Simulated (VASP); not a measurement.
# A VASP study of EuCd2Sb2 (r2SCAN + rVV10 + U): structure first, properties next, part 3 of 12

Aim: relax EuCd2Sb2 with r2SCAN + rVV10 + U, compute its properties on that cell and hold them against experiment. The start is a computed cell from the Materials Project.

VASP 6.6.1, plane waves and PAW; the level of theory is named at each step.

Still holding for the runs below: The cell holds one magnetic atom, so no antiferromagnetic order fits into it. Experiment finds antiferromagnetic order in this phase (below 7.4 K, arxiv:1806.00559), so this ferromagnetic run describes another state. The gap is under twice the smearing width, so the edge states are partly filled and the run can't tell a small gap from a semimetal.

So far, gap on the k-mesh (eV): step 2 (full relaxation (r2SCAN + rVV10 + U)) 0.202.

### Step 3. Single point with fields (r2SCAN + rVV10 + U)

Level of this step: r2SCAN with rVV10, DFT+U (Eu f 6 eV), spin-polarised from a ferromagnetic start (one magnetic atom a cell); plane waves and PAW (Eu, Cd, Sb) (VASP).

The relaxed cell gets a fresh self-consistent run, on a basis set for its own volume, to fix the density and to check the remaining stress.

INCAR

```
SYSTEM = EuCd2Sb2
PREC = Accurate
ENCUT = 450
EDIFF = 1E-06
NELM = 150
ISMEAR = 1
SIGMA = 0.2
LREAL = .FALSE.
ALGO = Normal
METAGGA = R2SCAN
LUSE_VDW = .TRUE.
IVDW_NL = 2
BPARAM = 11.95
CPARAM = 0.0093
LASPH = .TRUE.
NBANDS = 34
ISPIN = 2
MAGMOM = 7 0 0 0 0
LDAU = .TRUE.
LDAUTYPE = 2
LDAUL = 3 -1 -1
LDAUU = 6 0 0
LDAUJ = 0 0 0
LDAUPRINT = 1
LMAXMIX = 6
AMIX = 0.2
BMIX = 1E-04
AMIX_MAG = 0.8
BMIX_MAG = 1E-04
LORBIT = 11
LWAVE = .FALSE.
LCHARG = .TRUE.
ISIF = 2
LELF = .TRUE.
LVHAR = .TRUE.
```

POSCAR

```
EuCd2Sb2
1.0
    4.7192147267      0.0000000000      0.0000000000
   -2.3596073633      4.0869598392      0.0000000000
    0.0000000000      0.0000000000      7.7228826257
Eu Cd Sb
1 2 2
Direct
    0.0000000000      0.0000000000      0.0000000000
    0.6666666700      0.3333333300      0.3670511780
    0.3333333300      0.6666666700      0.6329488220
    0.6666666700      0.3333333300      0.7531574758
    0.3333333300      0.6666666700      0.2468425242
```

KPOINTS

```
Automatic mesh
0
Gamma
6 6 3
0 0 0
```

The projector-augmented-wave data sets are Eu, Cd and Sb (PBE family, release 64).

Command:

```console
> mpirun -np 4 vasp_std
```

The log of the run:

```text
[banner, memory and clock lines left out]
running    4 mpi-ranks, on    1 nodes
 distrk:  each k-point on    4 cores,    1 groups
 distr:  one band on    1 cores,    4 groups

 POSCAR found type information on POSCAR EuCdSb
 POSCAR found :  3 types and       5 ions
 [... a notice as in an earlier step ...]

 [... a notice as in an earlier step ...]

 LDA part: xc-table for (None), standard interpolation
|                                                                             |
|           W    W    AA    RRRRR   N    N  II  N    N   GGGG   !!!           |
|           W    W   A  A   R    R  NN   N  II  NN   N  G    G  !!!           |
|           W    W  A    A  R    R  N N  N  II  N N  N  G       !!!           |
|           W WW W  AAAAAA  RRRRR   N  N N  II  N  N N  G  GGG   !            |
|           WW  WW  A    A  R   R   N   NN  II  N   NN  G    G                |
|           W    W  A    A  R    R  N    N  II  N    N   GGGG   !!!           |
|                                                                             |
|     The number of bands has been changed from the values supplied in        |
|     The orbitals not found in the WAVECAR file will be initialized with     |
|     random numbers, which is usually adequate. For correlated               |
|     calculations, however, you should redo the groundstate calculation.     |
|     I found NBANDS = 34. Now, NBANDS = 36.                                  |
|                                                                             |

 POSCAR, INCAR and KPOINTS ok, starting setup
 FFT: planning ... GRIDC
 FFT: planning ... GRID_SOFT
 FFT: planning ... GRID
 WAVECAR not read
 entering main loop
       N       E                     dE             d eps       ncg     rms          rms(c)
Total rVV10 correction in eV:      1.6062076    65.9557333
DAV:   1     0.255098566486E+03    0.25510E+03   -0.19676E+04  3496   0.393E+03
DAV:   2    -0.855914665545E+02   -0.34069E+03   -0.30876E+03  3700   0.535E+02
DAV:   3    -0.133168592698E+03   -0.47577E+02   -0.46549E+02  3604   0.153E+02
DAV:   4    -0.138025786714E+03   -0.48572E+01   -0.48240E+01  4628   0.347E+01
DAV:   5    -0.138471132191E+03   -0.44535E+00   -0.44437E+00  4628   0.113E+01    0.741E+01
Total rVV10 correction in eV:      1.6070251    65.9557328
DAV:   6    -0.131946246850E+03    0.65249E+01   -0.13969E+01  3688   0.570E+01    0.418E+01
Total rVV10 correction in eV:      1.6139518    65.9557328
DAV:   7    -0.132213847567E+03   -0.26760E+00   -0.24316E+00  4084   0.182E+01    0.237E+01
Total rVV10 correction in eV:      1.6232896    65.9557328
DAV:   8    -0.132214083765E+03   -0.23620E-03   -0.53076E-01  4612   0.120E+01    0.132E+01
Total rVV10 correction in eV:      1.6340887    65.9557328
DAV:   9    -0.132173365722E+03    0.40718E-01   -0.36663E-01  3992   0.129E+01    0.825E+00
Total rVV10 correction in eV:      1.6453623    65.9557328
DAV:  10    -0.132202909243E+03   -0.29544E-01   -0.21154E-01  4248   0.693E+00    0.662E+00
Total rVV10 correction in eV:      1.6450438    65.9557328
DAV:  11    -0.132194826701E+03    0.80825E-02   -0.53819E-02  4076   0.460E+00    0.176E+00
Total rVV10 correction in eV:      1.6448375    65.9557328
DAV:  12    -0.132194778272E+03    0.48429E-04   -0.96777E-03  4576   0.185E+00    0.108E+00
Total rVV10 correction in eV:      1.6443053    65.9557328
DAV:  13    -0.132194770596E+03    0.76754E-05   -0.32084E-03  4248   0.102E+00    0.133E+00
Total rVV10 correction in eV:      1.6445754    65.9557328
DAV:  14    -0.132194926933E+03   -0.15634E-03   -0.10685E-03  4448   0.446E-01    0.438E-01
Total rVV10 correction in eV:      1.6440351    65.9557328
DAV:  15    -0.132194862066E+03    0.64867E-04   -0.49938E-04  3800   0.201E-01    0.352E-01
Total rVV10 correction in eV:      1.6439585    65.9557328
DAV:  16    -0.132194866784E+03   -0.47174E-05   -0.49748E-05  3776   0.554E-02    0.164E-01
Total rVV10 correction in eV:      1.6440208    65.9557328
DAV:  17    -0.132194864608E+03    0.21760E-05   -0.12727E-05  3840   0.250E-02    0.492E-02
Total rVV10 correction in eV:      1.6440426    65.9557328
DAV:  18    -0.132194863894E+03    0.71326E-06   -0.60413E-06  3600   0.416E-02
Total rVV10 correction in eV:      1.6440520    65.9557328
Total rVV10 correction in eV:      1.6440582    65.9557328
   1 F= -.13219486E+03 E0= -.13219501E+03  d E =0.426084E-03  mag=     6.9968
```

Elapsed: 1.8 min, on 4 MPI ranks of Intel Xeon 6975P-C (Granite Rapids), shared host; peak memory 1.2 GiB.

Parts of OUTCAR (step 3):

```text
  LATTYP: Found a hexagonal cell.
 ALAT       =     4.7192147267
 C/A-ratio  =     1.6364762091

The static configuration has the point symmetry D_3d.

 Found     17 irreducible k-points:

   k-points           NKPTS =     17   k-points in BZ     NKDIM =     17   number of bands    NBANDS=     36

   ENCUT  =  450.0 eV  33.07 Ry    5.75 a.u.   8.16  8.16 13.36*2*pi/ulx,y,z

   NELECT =      51.0000    total number of electrons

atom =   1  type =  1  l = 3

 onsite density matrix

spin component  1

  0.9783  0.0000 -0.0000 -0.0011 -0.0000  0.0000 -0.0000
  0.0000  0.9784 -0.0000 -0.0000  0.0012  0.0000 -0.0000
 -0.0000 -0.0000  0.9787 -0.0000  0.0000  0.0012  0.0000
 -0.0011 -0.0000 -0.0000  0.9797 -0.0000 -0.0000 -0.0000
 -0.0000  0.0012  0.0000 -0.0000  0.9787  0.0000 -0.0000
  0.0000  0.0000  0.0012 -0.0000  0.0000  0.9784  0.0000
 -0.0000 -0.0000  0.0000 -0.0000 -0.0000  0.0000  0.9800

spin component  2

  0.0008 -0.0000 -0.0000  0.0007 -0.0000 -0.0000  0.0000
 -0.0000  0.0013  0.0000 -0.0000 -0.0002  0.0000  0.0000
 -0.0000  0.0000  0.0005 -0.0000  0.0000 -0.0002  0.0000
  0.0007 -0.0000 -0.0000  0.0006 -0.0000 -0.0000  0.0000
 -0.0000 -0.0002  0.0000 -0.0000  0.0005 -0.0000 -0.0000
 -0.0000  0.0000 -0.0002 -0.0000 -0.0000  0.0013 -0.0000
  0.0000  0.0000  0.0000  0.0000 -0.0000 -0.0000  0.0004

 occupancies and eigenvectors

  o =  0.0000  v =  0.0000  0.0000  0.0000  0.0000  0.0000  0.0000  0.0000 -0.6564  0.0000 -0.0000  0.7544 -0.0000  0.0000 -0.0000      0.0000  0.0000  0.0000  0.0000  0.0000  0.0000  0.0000  0.0000  0.0000  0.0000  0.0000  0.0000  0.0000  0.0000
  o =  0.0004  v =  0.0000  0.0000  0.0000  0.0000  0.0000  0.0000  0.0000  0.0000 -0.0000  0.0000  0.0000 -0.0000  0.0000 -1.0000      0.0000  0.0000  0.0000  0.0000  0.0000  0.0000  0.0000  0.0000  0.0000  0.0000  0.0000  0.0000  0.0000  0.0000
  o =  0.0005  v =  0.0000  0.0000  0.0000  0.0000  0.0000  0.0000  0.0000 -0.0000  0.1214 -0.8505 -0.0000  0.4600 -0.2244 -0.0000      0.0000  0.0000  0.0000  0.0000  0.0000  0.0000  0.0000  0.0000  0.0000  0.0000  0.0000  0.0000  0.0000  0.0000
  o =  0.0005  v =  0.0000  0.0000  0.0000  0.0000  0.0000  0.0000  0.0000  0.0000  0.2244  0.4600  0.0000  0.8505  0.1214 -0.0000      0.0000  0.0000  0.0000  0.0000  0.0000  0.0000  0.0000  0.0000  0.0000  0.0000  0.0000  0.0000  0.0000  0.0000
  o =  0.0014  v =  0.0000  0.0000  0.0000  0.0000  0.0000  0.0000  0.0000  0.7544  0.0000 -0.0000  0.6564 -0.0000  0.0000  0.0000      0.0000  0.0000  0.0000  0.0000  0.0000  0.0000  0.0000  0.0000  0.0000  0.0000  0.0000  0.0000  0.0000  0.0000
  o =  0.0014  v =  0.0000  0.0000  0.0000  0.0000  0.0000  0.0000  0.0000  0.0000  0.4928  0.2195  0.0000 -0.1300 -0.8319  0.0000      0.0000  0.0000  0.0000  0.0000  0.0000  0.0000  0.0000  0.0000  0.0000  0.0000  0.0000  0.0000  0.0000  0.0000
  o =  0.0014  v =  0.0000  0.0000  0.0000  0.0000  0.0000  0.0000  0.0000  0.0000 -0.8319  0.1300  0.0000  0.2195 -0.4928 -0.0000      0.0000  0.0000  0.0000  0.0000  0.0000  0.0000  0.0000  0.0000  0.0000  0.0000  0.0000  0.0000  0.0000  0.0000
  o =  0.9773  v =  0.0000  0.3368  0.6011 -0.0000 -0.3087 -0.6558 -0.0000  0.0000  0.0000  0.0000  0.0000  0.0000  0.0000  0.0000      0.0000  0.0000  0.0000  0.0000  0.0000  0.0000  0.0000  0.0000  0.0000  0.0000  0.0000  0.0000  0.0000  0.0000
  o =  0.9773  v =  0.0000 -0.6558  0.3087 -0.0000  0.6011 -0.3368  0.0000  0.0000  0.0000  0.0000  0.0000  0.0000  0.0000  0.0000      0.0000  0.0000  0.0000  0.0000  0.0000  0.0000  0.0000  0.0000  0.0000  0.0000  0.0000  0.0000  0.0000  0.0000
  o =  0.9777  v = -0.8821 -0.0000 -0.0000 -0.4710 -0.0000 -0.0000 -0.0000  0.0000  0.0000  0.0000  0.0000  0.0000  0.0000  0.0000      0.0000  0.0000  0.0000  0.0000  0.0000  0.0000  0.0000  0.0000  0.0000  0.0000  0.0000  0.0000  0.0000  0.0000
  o =  0.9798  v =  0.0000  0.3087 -0.6558 -0.0000  0.3368 -0.6011  0.0000  0.0000  0.0000  0.0000  0.0000  0.0000  0.0000  0.0000      0.0000  0.0000  0.0000  0.0000  0.0000  0.0000  0.0000  0.0000  0.0000  0.0000  0.0000  0.0000  0.0000  0.0000
  o =  0.9798  v =  0.0000 -0.6011 -0.3368 -0.0000 -0.6558 -0.3087 -0.0000  0.0000  0.0000  0.0000  0.0000  0.0000  0.0000  0.0000      0.0000  0.0000  0.0000  0.0000  0.0000  0.0000  0.0000  0.0000  0.0000  0.0000  0.0000  0.0000  0.0000  0.0000
  o =  0.9800  v = -0.0000 -0.0000  0.0000 -0.0000 -0.0000  0.0000  1.0000  0.0000  0.0000  0.0000  0.0000  0.0000  0.0000  0.0000      0.0000  0.0000  0.0000  0.0000  0.0000  0.0000  0.0000  0.0000  0.0000  0.0000  0.0000  0.0000  0.0000  0.0000
  o =  0.9803  v = -0.4710 -0.0000 -0.0000  0.8821 -0.0000 -0.0000 -0.0000  0.0000  0.0000  0.0000  0.0000  0.0000  0.0000  0.0000      0.0000  0.0000  0.0000  0.0000  0.0000  0.0000  0.0000  0.0000  0.0000  0.0000  0.0000  0.0000  0.0000  0.0000

 E-fermi :   4.1002

 spin component 1
 k-point     1 :       0.0000    0.0000    0.0000
  band No.  band energies     occupation
    ...
     25       2.3523      1.00000
     26       2.3523      1.00000
     27       3.9240      1.00794
     28       4.0035      0.86090
     29       4.0035      0.86090
     30       4.2993     -0.02464
     31       4.8937     -0.00000
     32       5.6924     -0.00000
     33       5.9741     -0.00000
     34       5.9741     -0.00000
    ...

 k-point     2 :       0.1667    0.0000    0.0000
  band No.  band energies     occupation
    ...
     25       2.2411      1.00000
     26       2.3727      1.00000
     27       2.5491      1.00000
     28       3.4051      1.00001
     29       3.4894      1.00007
     30       5.0492     -0.00000
     31       5.4314     -0.00000
     32       6.1064     -0.00000
     33       6.7234     -0.00000
     34       6.7456     -0.00000
    ...

 k-point     3 :       0.3333    0.0000    0.0000
  band No.  band energies     occupation
    ...
     25       2.2411      1.00000
     26       2.2606      1.00000
     27       2.3619      1.00000
     28       2.5456      1.00000
     29       2.6893      1.00000
     30       4.6498     -0.00036
     31       6.0141     -0.00000
     32       6.6614     -0.00000
     33       7.1041     -0.00000
     34       7.2573     -0.00000
    ...

 k-point     4 :       0.5000   -0.0000    0.0000
  band No.  band energies     occupation
    ...
     25       2.2373      1.00000
     26       2.2463      1.00000
     27       2.2888      1.00000
     28       2.3216      1.00000
     29       2.4028      1.00000
     30       4.3532     -0.03522
     31       6.2552     -0.00000
     32       6.3521     -0.00000
     33       7.8087     -0.00000
     34       7.8341     -0.00000
    ...

  Total       -0.0472718     -0.0472718     -0.0299197     -0.0000000      0.0000000      0.0000000
  in kB       -0.5084672     -0.5084672     -0.3218244     -0.0000000      0.0000000      0.0000000
  external PRESSURE =      -0.4462529 kB  Pullay stress =       0.0000000 kB

  energy-cutoff  :      450.00
  volume of cell :      148.95
      direct lattice vectors                 reciprocal lattice vectors
     4.719214727  0.000000000  0.000000000     0.211899661  0.122340326  0.000000000
    -2.359607363  4.086959839  0.000000000     0.000000000  0.244680652  0.000000000
     0.000000000  0.000000000  7.722882626     0.000000000  0.000000000  0.129485329

 POSITION                                       TOTAL-FORCE (eV/Angst)
 -----------------------------------------------------------------------------------
      0.00000      0.00000      0.00000         0.000000      0.000000     -0.000000
      2.35961      1.36232      2.83469         0.000000     -0.000000      0.003921
     -0.00000      2.72464      4.88819        -0.000000      0.000000     -0.003921
      2.35961      1.36232      5.81655        -0.000000      0.000000      0.006102
     -0.00000      2.72464      1.90634         0.000000     -0.000000     -0.006102
 -----------------------------------------------------------------------------------
    total drift:                                0.000000      0.000000      0.000000

  FREE ENERGIE OF THE ION-ELECTRON SYSTEM (eV)
  ---------------------------------------------------
  free  energy   TOTEN  =      -132.1948638942 eV

  energy  without entropy=     -132.1952899781  energy(sigma->0) =     -132.19500592

 total charge
# of ion       s       p       d       f       tot
--------------------------------------------------
    1        2.036   5.811   0.230   6.850  14.928
    2        0.461   0.311   9.525   0.000  10.296
    3        0.461   0.311   9.525   0.000  10.296
    4        1.099   1.400   0.015   0.000   2.514
    5        1.099   1.400   0.015   0.000   2.514
--------------------------------------------------
tot          5.155   9.233  19.309   6.850  40.548

[... 3 parts as in an earlier step ...]

[... 11 further parts left out ...]
```

With spin, VASP writes an ELF for each channel.

Numbers from this step:

```yaml
scf_cycles: 18
bands: 36
free_energy_toten: -132.1949 eV
energy_at_zero_smearing: -132.1950 eV
pressure: -0.04463 GPa
gap_on_the_k_mesh: 0.2020 eV
```

Valence electrons inside each PAW sphere by angular momentum. Sphere charges, by row:

```tsv
atom	s (e)	p (e)	d (e)	f (e)	tot (e)
Eu1	2.036	5.811	0.23	6.85	14.93
Cd2	0.461	0.311	9.525	0	10.3
Cd3	0.461	0.311	9.525	0	10.3
Sb4	1.099	1.4	0.015	0	2.514
Sb5	1.099	1.4	0.015	0	2.514
```

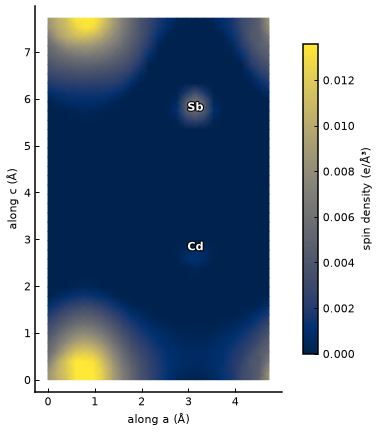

Spin density in the ac plane at fractional y = 0.333, with atoms of Cd and Sb within 0.2 Å of it.

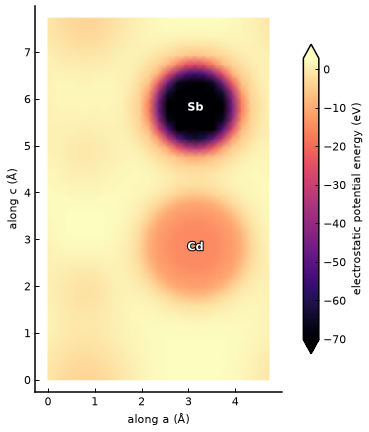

Electrostatic potential energy in the ac plane at fractional y = 0.333, with atoms of Cd and Sb within 0.2 Å of it. With pseudopotentials it is smooth inside the atoms' cores, unlike the true potential.

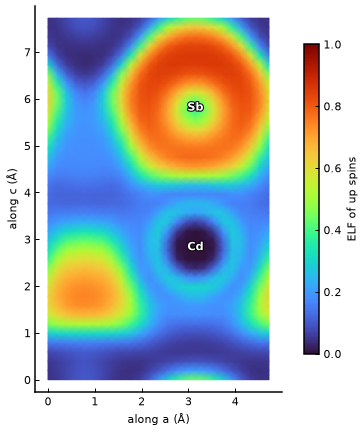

ELF of up spins in the ac plane at fractional y = 0.333, with atoms of Cd and Sb within 0.2 Å of it. It is the smooth field of the valence electrons, not physical close to the nuclei.

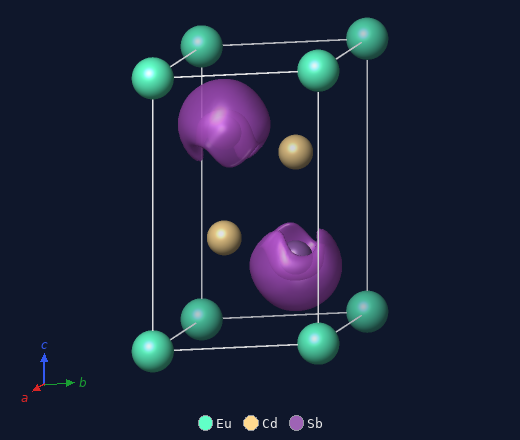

Surface of ELF of up spins = 0.78.

In this run the pressure is -0.04 GPa, small enough to go on.

(Part 3 of 12 ends here.)

[Lines on the potential files, build, host, timing and source positions are cut from VASP's logs without a mark.]

[Logs are printed without paths, hosts, clocks, repeated set-up lines and the standing remarks that a program may print on its own settings, such as how far it seeks lower states.]

[Hosts, paths, dates, database ids (printed as entryN), source tags and the programs' standing remarks are cut or masked in the printed files.]

[A measured line is paired with the nearest computed mode of its activity, which favours agreement.]

[In band tables of VASP the shares of atoms and orbitals are scaled to a sum of 1 inside the atoms' spheres.]
